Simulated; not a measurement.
# Preparing Si (Fd-3m) as a host crystal

Aim: the runs on the perfect crystal Si (Fd-3m) that a defect calculation needs first.

Main program and level: unnamed code; plane-wave PAW DFT, PBE; relaxation of the host's cell and atoms, in the first sound run; inputs show where later runs differ.

## 1. The starting structure

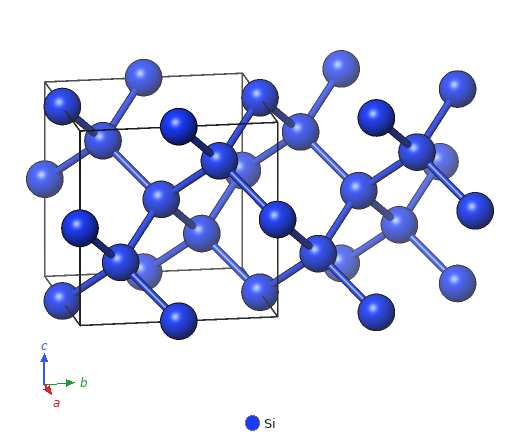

The starting structure, seen slightly off an axis (silicon blue). 1×2×1 cells are drawn. This picture shows the conventional cell, with its axes. Some periodic images of atoms are drawn too.

## 2. Host cell relaxation

Lattice and positions are set free, within the symmetry that the program keeps.

Contents of cell/input.yaml:

```yaml
crystal:
  lattice:
    - [0.0, 2.7155, 2.7155]
    - [2.7155, 0.0, 2.7155]
    - [2.7155, 2.7155, 0.0]
  atoms:
    - { symbol: Si, position: [0.0, 0.0, 0.0] }
    - { symbol: Si, position: [0.25, 0.25, 0.25] }
basis:
  ecutwfc: 420
  xc_grid: 2
hamiltonian:
  xc: pbe
kpoints:
  mp_grid: { grid: [9, 9, 9] }
scf:
  occupations: { method: fixed }
  max_iter: 100
relax:
  f_tol: 0.005
  max_steps: 60
  cell: {}
output:
  forces: true
  stress: true
checkpoint:
  write: "../cell.run"
  compress: false
  write_wavefunctions: false
  write_every: 100000
```

On the command line:

```sh
dft run input.yaml --threads 4 --pin off --max-ram 9420MiB --backend cpu --events-out ev --progress --plain --runs-dir out
```

Numbers of over 12 decimals in the logs are rounded to 6 here.

Output:

```text
[... repeated set-up lines and file paths are left out, and long positions are rounded to six places ...]
Engine: dft, aarch64-unknown-linux-gnu
Pseudopotentials: kind: paw
Pseudopotential: Si, paw, valence charge 4, recommended cutoff 420 eV (normal), Si.paw
Functional definition: PBE
  parameter kappa = 0.804
  parameter beta = 0.066725
  exchange = pbe_x(kappa = kappa, mu = beta*pi^2/3)
  correlation = pbe_c(beta = beta)
Crystal: 2 atoms, lattice volume = 40.048 Å³
Basis set: ecut = 420 eV, 749 PW (Γ), exchange–correlation on 54×54×54 points (8 copies of the dense FFT grid, shifted against one another)
Bands: 8, of which v1, the nominal top of the filled ones, is band 4 counted from 1 (3 counted from 0)
Symmetry: 48 space group operations
Space group: Fd-3m (ITA 227), of the structure as read, at distance tolerance 3.4e-5 Å
k-points: 35 of 729
Non-local potential: Si, projectors of the file, l = 0: 2, l = 1: 2, l = 2: 2
PAW form: soft (Blöchl's): semilocal exchange-correlation on the pseudo side does not see the compensation charge
PAW one-centre angular grid: Si, 110 points (default); XC on 64 Gauss nodes
Initial density: superposition of atomic densities (neutral atoms: chi_scale 0, normalization atom), corrected by the library's trained network
Initial wavefunctions: pseudopotential atomic-orbital guess
Functional: x = pbe(κ = 0.804, μ = 0.219515), c = pbe(β = 0.066725)
SCF iter   1: F=—  HF=-1271.612925 eV  |F-HF|=—  |Δ(HF+E_count)|=         —  Δρ=1.12e-3  dr2=2.69e-4  ethr=1.77e-3  ⟨swp⟩=4.2  Hψ=2019  notcnv=0  defer=60
preconditioner: auto → none  [insulator: Δε(μ)=0.583 eV  Ē_g=9.477 eV  n_scr=8 (ndim 8)  ℏωp=16.6 eV  f_vac=0.000  ε∞_Penn≈4.1]
SCF iter   2: F=—  HF=-1271.613271 eV  |F-HF|=—  |Δ(HF+E_count)|=   3.46e-4  Δρ=4.81e-4  dr2=4.70e-5  ethr=3.36e-6  ⟨swp⟩=2.1  Hψ=746  notcnv=0  defer=64
SCF iter   3: F=—  HF=-1271.613318 eV  |F-HF|=—  |Δ(HF+E_count)|=   4.73e-5  Δρ=8.46e-5  dr2=1.87e-6  ethr=5.87e-7  ⟨swp⟩=2.2  Hψ=429  notcnv=0  defer=60
SCF iter   4: F=—  HF=-1271.613319 eV  |F-HF|=—  |Δ(HF+E_count)|=   9.59e-7  Δρ=2.03e-5  dr2=1.25e-7  ethr=2.34e-8  ⟨swp⟩=2.0  Hψ=420  notcnv=0  defer=60
iter 5 did not close the SCF: its close was put off for the readings that it lacked (scf_convergence_deferred on its scf_iter line)
SCF iter   5: F=-1271.613319 eV  HF=-1271.613319 eV  |F-HF|=8.00e-10  |Δ(HF+E_count)|=   2.75e-8  Δρ=2.23e-6  dr2=8.97e-10  ethr=1.56e-9  ⟨swp⟩=2.1  Hψ=422  notcnv=0  defer=60
SCF iter   6: F=-1271.613319 eV  HF=-1271.613319 eV  |F-HF|=3.87e-12  |Δ(HF+E_count)|=  8.09e-10  Δρ=2.89e-7  dr2=2.17e-11  ethr=1.12e-11  ⟨swp⟩=1.1  Hψ=861  notcnv=0
SCF 1 converged in 6 iterations: F = -1271.613319 eV  dr2 = 2.17e-11
  greatest PAW one-centre occupation: 0.634 electrons in one spin orbital (limit 2), on the Si atom at site 1 (counted from 0), in its partial waves of l = 0
relax step   1: F+E_penalty+E_count = -1271.61331901 eV  Δ(F+E_penalty+E_count) = +0.000e0 eV  max|allowed force component| = 9.252e-18 eV/Å  Δτ_max = 0.0000 Å  P = +2.010 GPa  Ω = 40.048 Å³  (6 SCF iters, dr2 threshold 1.00e-7 eV, accepted)
[... the SCF cycles and remarks between the steps are left out from here to the last step ...]
relax step   2: F+E_penalty+E_count = -1271.61826649 eV  Δ(F+E_penalty+E_count) = -4.947e-3 eV  max|allowed force component| = 1.064e-16 eV/Å  Δτ_max = 0.0000 Å  P = +0.481 GPa  Ω = 40.702 Å³  energy of the carried Pulay correction = -9.280e-5 eV  (4 SCF iters, dr2 threshold 2.00e-7 eV, accepted)
relax step   3: F+E_penalty+E_count = -1271.61856185 eV  Δ(F+E_penalty+E_count) = -2.954e-4 eV  max|allowed force component| = 5.551e-17 eV/Å  Δτ_max = 0.0000 Å  P = +0.016 GPa  Ω = 40.912 Å³  energy of the carried Pulay correction = -1.223e-4 eV  (3 SCF iters, dr2 threshold 2.00e-7 eV, accepted)
Initial wavefunctions: pseudopotential atomic-orbital guess (no wavefunctions were taken with the density)
iter 1 solved again at ethr=7.08e-8 eV; its pass at ethr=3.10e-3 eV (dr2=5.66e-6 eV) is discarded
SCF iter   1: F=—  HF=-1271.618698 eV  |F-HF|=—  |Δ(HF+E_count)|=         —  Δρ=1.98e-5  dr2=6.36e-8  ethr=7.08e-8  ⟨swp⟩=2.9  Hψ=2831  notcnv=0  defer=62
SCF iter   2: F=—  HF=-1271.618702 eV  |F-HF|=—  |Δ(HF+E_count)|=   3.99e-6  Δρ=1.02e-5  dr2=1.72e-8  ethr=7.95e-10  ⟨swp⟩=2.4  Hψ=423  notcnv=0  defer=58
SCF iter   3: F=—  HF=-1271.618702 eV  |F-HF|=—  |Δ(HF+E_count)|=   7.46e-8  Δρ=4.43e-7  dr2=1.03e-10  ethr=2.15e-10  ⟨swp⟩=2.1  Hψ=415  notcnv=0  defer=58
SCF iter   4: F=-1271.618702 eV  HF=-1271.618702 eV  |F-HF|=9.09e-13  |Δ(HF+E_count)|=  8.44e-11  Δρ=1.12e-7  dr2=4.23e-12  ethr=1.00e-12  ⟨swp⟩=6.1  Hψ=1097  notcnv=0
SCF 4 converged in 4 iterations: F = -1271.618702 eV  dr2 = 4.23e-12
relax step   4: F+E_penalty+E_count = -1271.61870216 eV  Δ(F+E_penalty+E_count) = -1.403e-4 eV  max|allowed force component| = 8.095e-17 eV/Å  Δτ_max = 0.0000 Å  P = +0.023 GPa  Ω = 40.912 Å³  stress off target by 2.26e-2 GPa  SCF on the basis re-selected at this cell (its energy is not comparable with the rows above)  (4 SCF iters)
basis re-selected at this cell: Δ(F+E_penalty+E_count) = -1.403e-4 eV, ΔP = +0.007 GPa vs the last step (what re-selecting the basis moved, of the pressure what is left beyond the Pulay correction that the steps carried, after the strain that the cell walked [...]
SCF converged after 4 iterations
Free energy (F): -1271.618702 eV
Harris-Foulkes:  -1271.618702 eV  (|F-HF|=9.09e-13)
Internal energy: -1271.618702 eV  (E = F + TS)
E sigma→0 (E₀):  -1271.618702 eV
Fermi energy:    6.005992 eV
--- Per-component energies (eV) ---
  E_band       = 8.032911
  E_kinetic    = 80.150623
  E_local      = -56.141813  (includes V_loc(G=0)·N_el)
  E_nonlocal   = 51.749455
  E_hartree    = 15.178411
  E_xc         = -110.124754
  E_vxc        = -93.156964  (∫ρ·V_xc dr)
  E_paw        = -1025.531790  (= ΣΔE_a)
  E_vpaw       = -4.925215  (= ΣTr[D̂ρ^β])
  E_aug_tail   = 0.000013  (compensation charges beyond the density's cutoff)
  E_ewald      = -226.898847
  E_smearing   = -0.000000  (= −TS)
  E_closure    = 0.000000  (closes the sum)
  Σ components = -1271.618702   (vs F -1271.618702, Δ=0.00e0)
--- Forces (eV/Å), atoms counted from 1 ---
  atom   1  Si     0.00000000     0.00000000    -0.00000000
  atom   2  Si    -0.00000000    -0.00000000     0.00000000
  max |Σ_I F_I| component: 3.24e-17 eV/Å
--- Stress (GPa, compression-positive) ---
        0.022566      -0.000000      -0.000000
       -0.000000       0.022566      -0.000000
       -0.000000      -0.000000       0.022566
  P = ⅓ Tr σ = 0.0226 GPa (0.226 kbar)
--- Relaxed structure (3 steps of the walk, 3 accepted, 1 SCFs on fresh bases) ---
  F+E_penalty+E_count = -1271.61870216 eV   max|allowed force component| = 8.095e-17 eV/Å   (the final SCF, on the basis selected at the relaxed cell)
  cell:  # Å, volume = 40.9120 Å³
    - [0, 2.734892, 2.734892]
    - [2.734892, 0, 2.734892]
    - [2.734892, 2.734892, 0]
  atoms:
    - { symbol: Si, position: [0, 0, 0] }
    - { symbol: Si, position: [0.25, 0.25, 0.25] }
```

Elapsed: 0.73 s, on 4 threads of Arm Neoverse V2, shared host; peak memory 0.28 GiB.

Relaxation path:

| step | energy less that of the first step (eV) | largest force component (eV/Å) | pressure (GPa) | volume (Å³) |
| --- | --- | --- | --- | --- |
| 1 | 0.0000 | 0.0000 | 2.01 | 40.05 |
| 2 | -0.0049 | 0.0000 | 0.48 | 40.70 |
| 3 | -0.0052 | 0.0000 | 0.02 | 40.91 |
| 4* | -0.0054 | 0.0000 | 0.02 | 40.91 |

Relaxation steps marked * repeat the geometry before them on a plane-wave basis chosen anew for their cell, so energy and pressure can jump there.

Forces are held to the 48 operations that the run works with; a distortion that breaks them can't arise in this run.

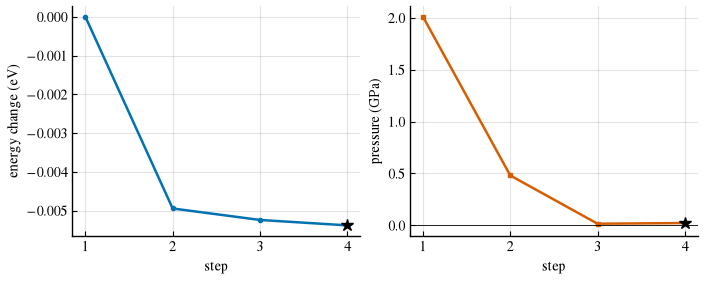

Energy and pressure along the relaxation. Stars mark steps on a basis chosen anew.

| conventional cell, symmetrised | before | after | change |
| --- | --- | --- | --- |
| a (Å) | 5.431 | 5.470 | +0.7 % |
| b (Å) | 5.431 | 5.470 | +0.7 % |
| c (Å) | 5.431 | 5.470 | +0.7 % |
| volume (Å³/atom) | 20.02 | 20.46 | +2.2 % |

The relaxed structure:

```
Si
1.0
     0.00000    2.73489    2.73489
     2.73489    0.00000    2.73489
     2.73489    2.73489    0.00000
Si
2
Direct
  0.00000 0.00000 0.00000
  0.25000 0.25000 0.25000
```

Numbers from this step:

```yaml
pressure: 0.02257 GPa
```

The relaxation ends with a pressure of 0.02 GPa.

## 3. Dielectric tensors of the host

The response to a uniform electric field gives the electronic dielectric tensor.

This step: plane-wave PAW DFPT, PBE; dielectric tensors, Born charges and zone-centre modes of the host.

Contents of eps/input.yaml:

```yaml
crystal:
  lattice:
    - [0.0, 2.734892063, 2.734892063]
    - [2.734892063, 0.0, 2.734892063]
    - [2.734892063, 2.734892063, 0.0]
  atoms:
    - { symbol: Si, position: [0.0, 0.0, 0.0] }
    - { symbol: Si, position: [0.25, 0.25, 0.25] }
basis:
  ecutwfc: 420
hamiltonian:
  xc: pbe
kpoints:
  mp_grid: { grid: [8, 8, 8] }
scf:
  occupations: { method: fixed }
  max_iter: 100
phonons:
  method: dfpt
  dielectric: true
  rigid_motions: translations
```

Output:

```text
[...]
Crystal: 2 atoms, lattice volume = 40.912 Å³
Basis set: ecut = 420 eV, 821 PW (Γ), exchange–correlation on 64×64×64 points (8 copies of the dense FFT grid, shifted against one another)
Bands: 8, of which v1, the nominal top of the filled ones, is band 4 counted from 1 (3 counted from 0)
Symmetry: 48 space group operations
k-points: 95 of 512 (irreducible under 4 space group operations, time reversal used)
[...]
SCF iter   1: F=—  HF=-1271.616119 eV  |F-HF|=—  |Δ(HF+E_count)|=         —  Δρ=1.24e-3  dr2=3.95e-4  ethr=1.77e-3  ⟨swp⟩=4.3  Hψ=5468  notcnv=0  defer=172
[...]
SCF iter   6: F=-1271.616493 eV  HF=-1271.616493 eV  |F-HF|=6.82e-13  |Δ(HF+E_count)|=  3.67e-10  Δρ=2.96e-8  dr2=3.11e-13  ethr=1.25e-12  ⟨swp⟩=7.5  Hψ=4726  notcnv=0
SCF 1 converged in 6 iterations: F = -1271.616493 eV  dr2 = 3.11e-13
[...]
NSCF: frozen V_eff on 34 k-points
DFPT response loops at Γ: preconditioner auto → none (the input reference at scf.mixing.eps_inf says where Resta's filter doesn't serve); β = 0.50; Broyden in place of MSR1
── the response to a field inside a basis, on 8×8×8 k-points: an SCF that follows is theirs, and a resumed run solves both again ──
Bands: 5, of which v1, the nominal top of the filled ones, is band 4 counted from 1 (3 counted from 0)
k-points: 60 of 512 (irreducible under 12 space group operations)
[...]
Eigensolver: Dense (60 Hₖ)
SCF iter   1: F=—  HF=-1271.619994 eV  |F-HF|=—  |Δ(HF+E_count)|=         —  Δρ=1.11e-4  dr2=5.51e-6  ethr=1.00e-1
[...]
SCF iter   3: F=-1271.619994 eV  HF=-1271.619994 eV  |F-HF|=6.08e-9  |Δ(HF+E_count)|=   1.01e-7  Δρ=4.95e-6  dr2=5.80e-9  ethr=1.07e-8
SCF 1 converged in 3 iterations: F = -1271.619994 eV  dr2 = 5.80e-9
[...]
WARN: field response: ε∞ stands inside a basis, on 8×8×8 points; [...]
SCF converged after 6 iterations
Free energy (F): -1271.616493 eV
[...]
Internal energy: -1271.616493 eV  (E = F + TS)
E sigma→0 (E₀):  -1271.616493 eV
Fermi energy:    6.006918 eV
[...]
--- Band table (eV; the first three rows and the last of 95) ---
[...]
[... further k-points left out ...]
--- Phonons (Γ-DFPT): 1 representative perturbation + reference, on 95 of 512 k-points (Σ response iterations 3) ---
  k mesh reduced under 4 symmetry operations, with k and −k counted as one. Each operation leaves every solved perturbation unchanged. A smaller set is not considered because the run solves the response to a homogeneous field
  ASR residual: 1.912e-6 → 0.000e0 eV/Å²; symmetrization residual: 1.954e-14 eV/Å²
  ASR residual per site (eV/Å²): 1.91e-6 1.91e-6
  Γ frequencies (cm⁻¹): 0.00 0.00 0.00 503.04 503.04 503.04
  ε∞ (high-frequency dielectric tensor):
       12.981574     0.000000    -0.000000
        0.000000    12.981574    -0.000000
       -0.000000    -0.000000    12.981574
  ε⁰ (static dielectric tensor: ions relaxed, cell fixed):
       12.981574     0.000000    -0.000000
        0.000000    12.981574    -0.000000
       -0.000000    -0.000000    12.981574
  ε⁰ − ε∞ (ionic part):
        0.000000     0.000000    -0.000000
        0.000000     0.000000    -0.000000
       -0.000000    -0.000000     0.000000
  softest optical mode at Γ: 503.04 cm⁻¹; the repairs (sum rule, projections) moved no ω² at Γ by more than (0.14 cm⁻¹)²
  Born effective charges Z* (e; rows j = field, columns β = displacement):
    site 0:
        -0.00000   -0.00000   -0.00000
        -0.00000    0.00000   -0.00000
         0.00000    0.00000   -0.00000
    site 1:
         0.00000    0.00000    0.00000
         0.00000    0.00000    0.00000
        -0.00000   -0.00000    0.00000
  Z* charge neutrality: 1.107e-3 e pre-enforcement
  solved inside a basis spanned on kpoints, on 8×8×8 k-points, its susceptibility summed on 12×12×12: ε∞ is read to err by 4.5e-2, Z* by 4.8e-3 e (field_mesh: kpoints solves on kpoints)
  optical modes at Γ without the LO–TO term, one row a degenerate level:
      ω (cm⁻¹)  modes    IR ((D/Å)²/amu)
        503.04      3             0.0000
  optical modes at Γ + LO–TO along q̂ = [1.0000, 0.0000, 0.0000]:
      ω (cm⁻¹)  modes    IR ((D/Å)²/amu)
        503.04      3             0.0000
  optical modes at Γ + LO–TO along q̂ = [0.0000, 1.0000, 0.0000]:
      ω (cm⁻¹)  modes    IR ((D/Å)²/amu)
        503.04      3             0.0000
  optical modes at Γ + LO–TO along q̂ = [0.0000, 0.0000, 1.0000]:
      ω (cm⁻¹)  modes    IR ((D/Å)²/amu)
        503.04      3             0.0000
```

Elapsed: 4.5 s, on 4 threads; peak memory 0.42 GiB.

In the SCF lines HF is the Harris–Foulkes energy and dr2 the Hartree energy of the density residual, in eV; the loop may stop once dr2 is under the threshold and the program's other checks hold. Hψ counts applications of the Hamiltonian.

Electronic dielectric tensor:

```
12.98  0.00  0.00
 0.00 12.98  0.00
 0.00  0.00 12.98
```

Static dielectric tensor:

```
12.98  0.00  0.00
 0.00 12.98  0.00
 0.00  0.00 12.98
```

The electronic dielectric tensor is isotropic, 12.98. The static dielectric tensor is isotropic, 12.98.

## 4. Primitive cell on a dense mesh

A dense mesh gives the host's converged energy, against which the supercell's sampling is tested.

This step: plane-wave PAW DFT, PBE; single point of the host's primitive cell on a dense mesh.

Contents of dense/input.yaml:

```yaml
crystal:
  lattice:
    - [0.0, 2.734892063, 2.734892063]
    - [2.734892063, 0.0, 2.734892063]
    - [2.734892063, 2.734892063, 0.0]
  atoms:
    - { symbol: Si, position: [0.0, 0.0, 0.0] }
    - { symbol: Si, position: [0.25, 0.25, 0.25] }
basis:
  ecutwfc: 420
  xc_grid: 2
hamiltonian:
  xc: pbe
kpoints:
  mp_grid: { grid: [9, 9, 9] }
scf:
  occupations: { method: fermi_dirac, width: 0.01 }
  max_iter: 80
```

Output:

```text
[...]
Crystal: 2 atoms, lattice volume = 40.912 Å³
Basis set: ecut = 420 eV, 821 PW (Γ), exchange–correlation on 54×54×54 points (8 copies of the dense FFT grid, shifted against one another)
Bands: 8, of which v1, the nominal top of the filled ones, is band 4 counted from 1 (3 counted from 0)
Symmetry: 48 space group operations
[...]
k-points: 35 of 729
[...]
SCF iter   1: F=—  HF=-1271.618271 eV  |F-HF|=—  |Δ(HF+E_count)|=         —  Δρ=1.30e-3  dr2=4.41e-4  ethr=1.77e-3  ⟨swp⟩=6.1  Hψ=2535  notcnv=0
[...]
SCF iter   6: F=-1271.618702 eV  HF=-1271.618702 eV  |F-HF|=4.55e-13  |Δ(HF+E_count)|=  2.71e-10  Δρ=4.98e-8  dr2=7.07e-13  ethr=1.62e-12  ⟨swp⟩=1.0  Hψ=840  notcnv=0
SCF 1 converged in 6 iterations: F = -1271.618702 eV  dr2 = 7.07e-13
[...]
SCF converged after 6 iterations
Free energy (F): -1271.618702 eV
[...]
Internal energy: -1271.618702 eV  (E = F + TS)
E sigma→0 (E₀):  -1271.618702 eV
Fermi energy:    6.313509 eV
[...]
```

Elapsed: 0.25 s, on 4 threads; peak memory 0.26 GiB; 0.7 s of CPU time.

(Continued in part 2 of 2.)

[Logs are printed without paths, hosts, clocks, repeated set-up lines and the standing remarks that a program may print on its own settings, such as how far it seeks lower states.]

[Hosts, paths, dates, database ids (printed as entryN), source tags and the programs' standing remarks are cut or masked in the printed files.]

[Runs of the host that timed out are not shown.]

[For some hosts the program warned that the k-mesh of the response run may be too coarse for force constants and the static dielectric constant; such warnings are not always shown.]
